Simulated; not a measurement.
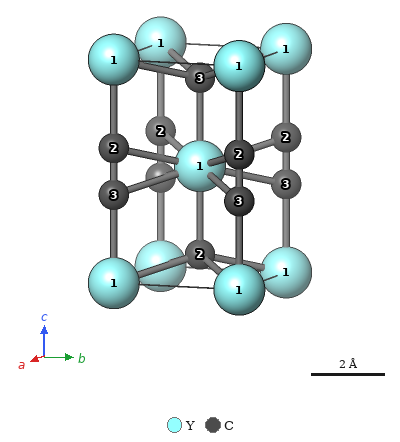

**Figure 1.** The structure as given in the input (ball-and-stick view of the cell 2 times as large as that of the calculation, set on its symmetry axes, seen slightly off an axis; atoms are numbered from 1 in the order of the input).

# Single-point calculation, with input and output: YC2

- system: YC2 (3 atoms in the cell)
- method: DFT PBE, scalar-relativistic, plane waves, PAW, spin-polarised

The structure derives from a Materials Project entry. It belongs to a series of runs on one base structure; here: structure listed in a database for this formula (I4/mmm, No. 139). Figures and captions count atoms from 1; the log counts them from 0 in places.

**Input**
```yaml
crystal:
  lattice:
    - [-1.8368480208, 1.8368480208, 3.0930619786]
    - [1.8368480208, -1.8368480208, 3.0930619786]
    - [1.8368480208, 1.8368480208, -3.0930619786]
  atoms:
    - { symbol: "Y", position: [0.0, 0.0, 0.0] }
    - { symbol: C, position: [0.60468846, 0.60468846, 0.0], spin: 1.0 }
    - { symbol: C, position: [0.39531154, 0.39531154, 0.0], spin: 1.0 }
basis:
  ecutwfc: 420
kpoints:
  mp_grid: { grid: [8, 8, 8] }
hamiltonian:
  xc: pbe
scf:
  occupations: { method: gaussian, width: 0.1 }
  lower_state_search: "off"
output:
  forces: true
  stress: true
  eigenvalues: true
  populations: true
magnetization:
  spin_polarized: true
```

Launch command:
```bash
dft run input.yaml --threads 1 --pin off --max-ram 2560MiB --backend cpu --events-out ev --progress --plain --runs-dir out
```

**Output**
```
Engine: dft, aarch64-unknown-linux-gnu
Pseudopotentials: kind: paw
Pseudopotential: Y, paw, valence charge 11, recommended cutoff 420 eV (normal), Y.paw
Pseudopotential: C, paw, valence charge 4, recommended cutoff 420 eV (normal), C.paw
Functional definition: PBE
  parameter kappa = 0.804
  parameter beta = 0.06672455060314922
  exchange = pbe_x(kappa = kappa, mu = beta*pi^2/3)
  correlation = pbe_c(beta = beta)
Crystal: 3 atoms, lattice volume = 41.744 Å³
Basis set: ecut = 420 eV, 815 PW (Γ), exchange–correlation on 54×54×54 points (8 copies of the dense FFT grid, shifted against one another)
Bands: 15, of which v1, the nominal top of the filled ones, is band 10 counted from 1 (9 counted from 0)
Symmetry: 16 space group operations
Space group: I4/mmm (ITA 139), of the structure as read, at distance tolerance 3.5e-5 Å
Magnetic group: BNS 139.531 (UNI 1191), of the structure as read, at distance tolerance 3.5e-5 Å
k-points: 59 of 512
Non-local potential: Y, projectors of the file, l = 0: 3, l = 1: 2, l = 2: 2, l = 3: 1
Non-local potential: C, projectors of the file, l = 0: 2, l = 1: 2, l = 2: 1
PAW form: soft (Blöchl's): semilocal exchange-correlation on the pseudo side does not see the compensation charge
PAW one-centre angular grid: Y, 590 points (default); XC on 64 Gauss nodes
PAW one-centre angular grid: C, 110 points (default); XC on 64 Gauss nodes
Initial density: superposition of atomic densities (chi_scale 0.1, normalization cell, long waves kept (reshape's long-wave potential 0.00 eV rms))
Starting moments: Σ|m| = 2 μB on 2 of 3 sites
Initial wavefunctions: pseudopotential atomic-orbital guess
Functional: x = pbe(κ = 0.804, μ = 0.2195149727645171), c = pbe(β = 0.06672455060314922)
SCF iter   1: F=—  HF=-4351.548235 eV  |F-HF|=—  |Δ(HF+E_count)|=         —  Δρ=7.32e-2 (↑3.43e-2 ↓7.32e-2)  dr2=3.17e0  dr2_m=5.82e-1  M=0.261 μB ∫|m|=0.330 μB  β_m=0.30  ethr=3.10e-3  ⟨swp⟩=5.3  Hψ=8179  notcnv=0
preconditioner: auto → Kerker (q_TF=auto, 2.393 Å⁻¹)  [metal: Δε(μ)=0.017 eV  Ē_g=16.384 eV  σ=0.100 eV  W_gap=0.10  n_scr=10 (ndim 8)  ℏωp=23.7 eV  f_vac=0.000  D(μ)=0.93/eV (n_scr^D=8)]
spin=Collinear: Kerker preconditioning applied to the charge; magnetization (m = ρ↑ − ρ↓) channel mixes plain (no charge-response kernel on spin).
SCF iter   2: F=—  HF=-4351.323406 eV  |F-HF|=—  |Δ(HF+E_count)|=   2.25e-1  Δρ=5.17e-2 (↑2.66e-2 ↓5.17e-2)  dr2=1.46e0  dr2_m=3.23e-1  M=0.165 μB ∫|m|=0.224 μB  β_m=0.30  ethr=3.10e-3  ⟨swp⟩=2.3  Hψ=3349  notcnv=0  defer=102
SCF iter   3: F=—  HF=-4351.044157 eV  |F-HF|=—  |Δ(HF+E_count)|=   2.79e-1  Δρ=2.45e-2 (↑2.45e-2 ↓2.08e-2)  dr2=6.64e-2  dr2_m=1.75e-1  M=0.117 μB ∫|m|=0.173 μB  β_m=0.30  ethr=3.10e-3  ⟨swp⟩=2.1  Hψ=2895  notcnv=0  defer=103
SCF iter   4: F=—  HF=-4351.113144 eV  |F-HF|=—  |Δ(HF+E_count)|=   6.90e-2  Δρ=1.66e-2 (↑1.58e-2 ↓1.66e-2)  dr2=1.58e-2  dr2_m=9.62e-2  M=0.087 μB ∫|m|=0.132 μB  β_m=0.30  ethr=3.50e-4  ⟨swp⟩=1.5  Hψ=2805  notcnv=0  defer=111
SCF iter   5: F=—  HF=-4351.152843 eV  |F-HF|=—  |Δ(HF+E_count)|=   3.97e-2  Δρ=1.19e-2 (↑1.18e-2 ↓1.19e-2)  dr2=2.06e-3  dr2_m=5.29e-2  M=0.065 μB ∫|m|=0.102 μB  β_m=0.30  ethr=8.32e-5  ⟨swp⟩=2.2  Hψ=2360  notcnv=0  defer=111
SCF iter   6: F=—  HF=-4351.174582 eV  |F-HF|=—  |Δ(HF+E_count)|=   2.17e-2  Δρ=8.92e-3 (↑8.61e-3 ↓8.92e-3)  dr2=2.05e-4  dr2_m=2.93e-2  M=0.050 μB ∫|m|=0.080 μB  β_m=0.30  ethr=1.08e-5  ⟨swp⟩=2.0  Hψ=2289  notcnv=0  defer=111
SCF iter   7: F=—  HF=-4351.186375 eV  |F-HF|=—  |Δ(HF+E_count)|=   1.18e-2  Δρ=6.56e-3 (↑6.56e-3 ↓6.56e-3)  dr2=2.86e-5  dr2_m=1.64e-2  M=0.038 μB ∫|m|=0.063 μB  β_m=0.30  ethr=1.08e-6  ⟨swp⟩=2.5  Hψ=2676  notcnv=0  defer=111
Mixer restart at iter 7: flushing history
spin-set hold released at iteration 7 (site moments contracting): the magnetisation degrees of freedom join the quasi-Newton model from the next iteration; the mixer history was flushed
SCF iter   8: F=—  HF=-4351.192951 eV  |F-HF|=—  |Δ(HF+E_count)|=   6.58e-3  Δρ=4.93e-3 (↑4.92e-3 ↓4.93e-3)  dr2=1.69e-5  dr2_m=9.29e-3  M=0.029 μB ∫|m|=0.049 μB  β_m=0.65  ethr=1.50e-7  ⟨swp⟩=3.7  Hψ=3333  notcnv=0  defer=113
SCF iter   9: F=—  HF=-4351.201566 eV  |F-HF|=—  |Δ(HF+E_count)|=   8.62e-3  Δρ=2.62e-4 (↑2.55e-4 ↓2.62e-4)  dr2=5.66e-7  dr2_m=2.54e-5  M=-0.000 μB ∫|m|=0.005 μB  β_m=0.82  ethr=8.90e-8  ⟨swp⟩=4.0  Hψ=3659  notcnv=0  defer=113
SCF iter  10: F=—  HF=-4351.201615 eV  |F-HF|=—  |Δ(HF+E_count)|=   4.87e-5  Δρ=8.20e-5 (↑7.64e-5 ↓8.20e-5)  dr2=1.35e-7  dr2_m=2.38e-6  M=-0.000 μB ∫|m|=0.002 μB  β_m=0.91  ethr=2.98e-9  ⟨swp⟩=3.0  Hψ=3453  notcnv=0  defer=119
iter 11 did not close the SCF: its close was put off for a magnetic moment that had not settled (scf_convergence_deferred on its scf_iter line)
SCF iter  11: F=-4351.201621 eV  HF=-4351.201621 eV  |F-HF|=6.50e-8  |Δ(HF+E_count)|=   5.80e-6  Δρ=7.67e-6 (↑6.14e-6 ↓7.67e-6)  dr2=1.09e-8  dr2_m=1.62e-8  M=-0.000 μB ∫|m|=0.000 μB  β_m=0.96  ethr=5.26e-10  ⟨swp⟩=9.7  Hψ=9697  notcnv=0
iter 12 did not close the SCF: its close was put off for a magnetic moment that had not settled (scf_convergence_deferred on its scf_iter line)
SCF iter  12: F=-4351.201621 eV  HF=-4351.201621 eV  |F-HF|=1.75e-9  |Δ(HF+E_count)|=   9.85e-8  Δρ=1.70e-6 (↑1.02e-6 ↓1.70e-6)  dr2=1.69e-9  dr2_m=4.83e-10  M=-0.000 μB ∫|m|=0.000 μB  β_m=0.98  ethr=5.75e-11  ⟨swp⟩=2.0  Hψ=5754  notcnv=0
SCF iter  13: F=-4351.201621 eV  HF=-4351.201621 eV  |F-HF|=4.18e-11  |Δ(HF+E_count)|=   3.22e-9  Δρ=2.61e-7 (↑2.46e-7 ↓2.61e-7)  dr2=6.88e-11  dr2_m=1.27e-11  M=-0.000 μB ∫|m|=0.000 μB  ethr=8.89e-12  ⟨swp⟩=1.2  Hψ=5037  notcnv=0
WARN: the starting moments were not kept: the SCF closed with an absolute magnetisation of 3.9e-6 μB, where they sum to 2 μB in size (2 sites). That is at most 0.1 of that sum. Measured as dr2_m measures the in/out step, that magnetisation stands 1.6e-12 eV from none, at or under the dr2_threshold of 1.0e-7 eV: it is no larger than a step whose dr2_m would equal this threshold. The system may hold no moment; this SCF shows only that its start led to no more than that. To try another start: raise the starting moments (crystal.atoms[].spin, magnetization.per_species, magnetization.initial_magnetization, or on a non-collinear deck that types none of these the spinor_matrix: blocks that start its atoms; where the total moment is fixed, keep their sum and leave initial_magnetization as it is; typed ones take the place of any that the run laid by itself, positive ones on a crystal's lanthanoids without a Hubbard term where scf.initial_density.shell_occupations: [] is typed) or, if the notice of its spin-set hold's release reads "site moments contracting" or "site moments show no strong build", lengthen the hold (scf.mixing.spin_hold: { on: { confirm: 4 } }). Each may lead to a state that holds a moment. A second SCF, from the converged charge density, with the starting moments and any scf.initial_density.shell_occupations laid on it anew, would have followed, and was not run: the deck does not ask for one (magnetization.retry_lost_moments is false, the default). To let it run, set magnetization.retry_lost_moments: true and run the deck again, where that key's refused combinations let it; where memory then withholds it, that run's warning says so.
SCF 1 converged in 13 iterations: F = -4351.201621 eV  dr2 = 6.88e-11
  greatest PAW one-centre occupation: 0.993 electrons in one spin orbital (limit 2), on the Y atom at site 0 (counted from 0), in its partial waves of l = 0
```

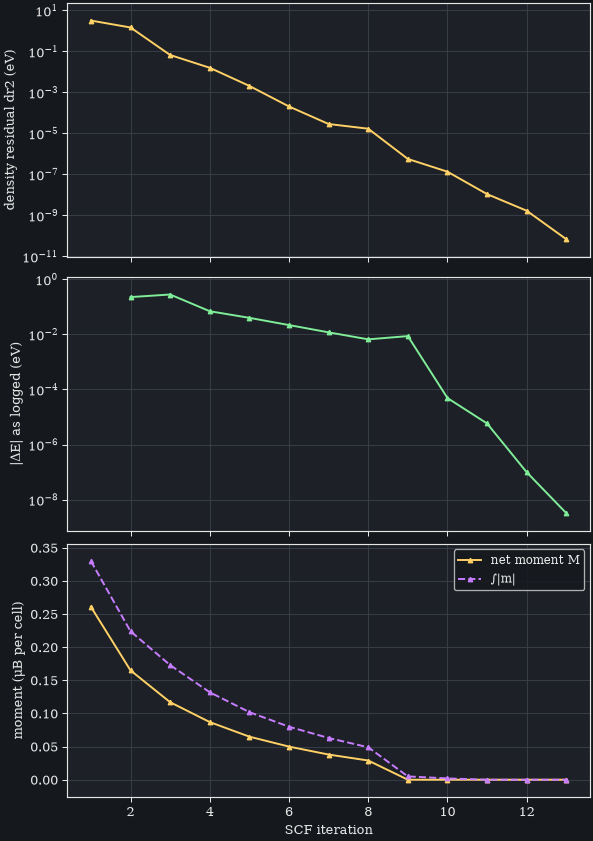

**Figure 2.** Convergence of the self-consistent field: density residual dr2, size of the energy change and magnetic moment against the SCF iteration. The residual falls at every step. The net moment goes from 0.3 to 0.0 μB per cell, and ∫|m| falls to zero.

```
SCF converged after 13 iterations
Magnetization: -0.0000 μB (9.5000 up, 9.5000 down)
Absolute magnetization: 0.0000 μB (∫|ρ↑−ρ↓|, with the PAW one-centre terms)
Spin contamination: 0.0000 ħ² per cell (⟨S²⟩ above its minimum at these occupations)
Per-site moments (μB) at R_I (Å): [(3.910670220184549e-8, 1.0087465526125459), (-3.0919666517430547e-7, 0.5342830271199085), (-3.091966651771113e-7, 0.5342830271199085)]
Free energy (F): -4351.201621 eV
Harris-Foulkes:  -4351.201621 eV  (|F-HF|=4.18e-11)
Internal energy: -4351.197672 eV  (E = F + TS)
E sigma→0 (E₀):  -4351.199647 eV
Entropy (-TS):   -0.003949 eV (-1.316 meV/atom)
Fermi energy:    10.924618 eV
--- Per-component energies (eV) ---
  E_band       = -84.288389
  E_kinetic    = 481.090716
  E_local      = -712.858335  (includes V_loc(G=0)·N_el)
  E_nonlocal   = 105.024150
  E_hartree    = 213.264091
  E_xc         = -269.914436
  E_vxc        = -318.671491  (∫ρ·V_xc dr)
  E_paw        = -3022.946415  (= ΣΔE_a)
  E_vpaw       = -65.401616  (= ΣTr[D̂ρ^β])
  E_aug_tail   = 0.000018  (compensation charges beyond the density's cutoff)
  E_ewald      = -1144.857461
  E_smearing   = -0.003949  (= −TS)
  E_closure    = 0.000000  (closes the sum)
  Σ components = -4351.201621   (vs F -4351.201621, Δ=0.00e0)
--- Forces (eV/Å), atoms counted from 1 ---
  atom   1  Y      0.00000000     0.00000000     0.00000000
  atom   2  C      0.00000000    -0.00000000     0.32355129
  atom   3  C     -0.00000000     0.00000000    -0.32355129
  max |Σ_I F_I| component: 5.55e-17 eV/Å
--- Stress (GPa, compression-positive) ---
        0.416823      -0.000000       0.000000
       -0.000000       0.416823       0.000000
        0.000000       0.000000       1.564763
  P = ⅓ Tr σ = 0.7995 GPa (7.995 kbar)
--- Band table (eV; the first three rows and the last of 118) ---
  k-point 0 ↑: bands = ["-31.7131", "-11.6895", "-11.6895", "-11.4927", "-4.6700", "5.1644", "6.0985", "7.6406", "7.6406", "10.4420", "10.4420", "11.3983", "13.4300", "13.8835", "18.7487"]
  k-point 1 ↑: bands = ["-31.7059", "-11.7680", "-11.7226", "-11.5053", "-4.4708", "5.1607", "5.8318", "6.8915", "7.4261", "9.9665", "11.3088", "12.1812", "13.8034", "15.3031", "17.7145"]
  k-point 2 ↑: bands = ["-31.6887", "-11.9124", "-11.8022", "-11.5359", "-4.1829", "5.0021", "5.4640", "6.5512", "7.1661", "9.0732", "13.3412", "13.9159", "14.3267", "15.7087", "17.7680"]
  k-point 58 ↓: bands = ["-31.6904", "-11.7990", "-11.7568", "-11.7568", "-4.3212", "3.7508", "6.9568", "6.9568", "8.1534", "10.1201", "14.5120", "14.9062", "14.9062", "15.0322", "16.1583"]
--- Löwdin populations: 3 sites ---
  site symbol       q [e]    m [muB]
     0      Y     10.1981    -0.0000
     1      C      4.3704    -0.0000
     2      C      4.3704    -0.0000
  spilling = 0.003217 (of n_electrons = 19.000000)
```

**File populations.tsv**
```
# site	symbol	l	j	q_up	q_dn
# orbitals = lowdin
# n_electrons = 19.000000
# spilling = 0.003217
0	Y	0_4S	-	0.981645	0.981645
0	Y	0_5S	-	0.181618	0.181618
0	Y	1_4P	-	2.990267	2.990267
0	Y	2_4D	-	0.945522	0.945522
1	C	0_2S	-	0.608780	0.608780
1	C	1_2P	-	1.576414	1.576415
2	C	0_2S	-	0.608780	0.608780
2	C	1_2P	-	1.576414	1.576415
```

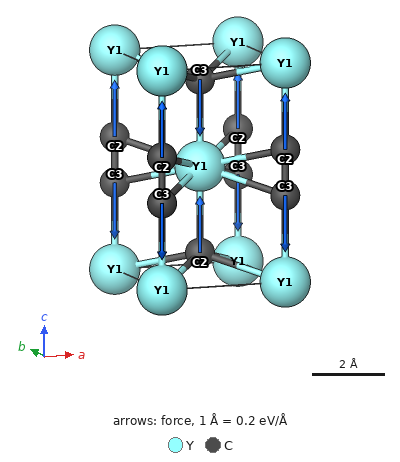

**Figure 3.** Forces on the atoms as blue arrows (ball-and-stick view of the cell 2 times as large as that of the calculation, set on its symmetry axes, seen slightly off an axis; atoms are numbered from 1 in the order of the input). The largest act on C2, C3 (0.32 eV/Å). The geometry is not a stationary point of this energy.

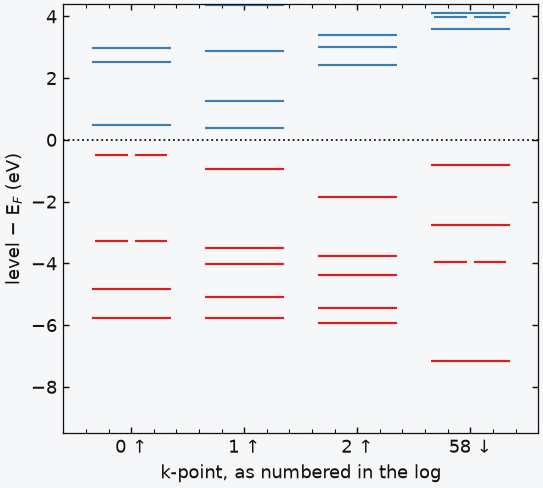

**Figure 4.** Kohn–Sham levels near the Fermi level (dotted) at the few k-points that the log prints; levels within 0.02 eV of each other stand side by side. The system is metallic on the full mesh.

**Summary**

| quantity | value |
| --- | --- |
| outcome | converged |
| space group (tolerance 0.01 Å) | I4/mmm (139) |
| electrons treated | 19 |
| free energy | −4351.2016 eV |
| Fermi energy | 10.925 eV |
| gap on the k-point mesh | none (metallic) |
| net moment of the cell | 0.00 μB |
| integrated absolute moment | 0.00 μB |
| pressure | 0.80 GPa |
| largest force (length of the vector) | 0.324 eV/Å |
| hardware | 1 thread of Arm Neoverse V2, 24 GiB of memory available, shared host |
| wall time | 6.6 s |
| peak memory | 0.34 GiB |

**Notes**

Warnings of the run: some starting moments were not kept.
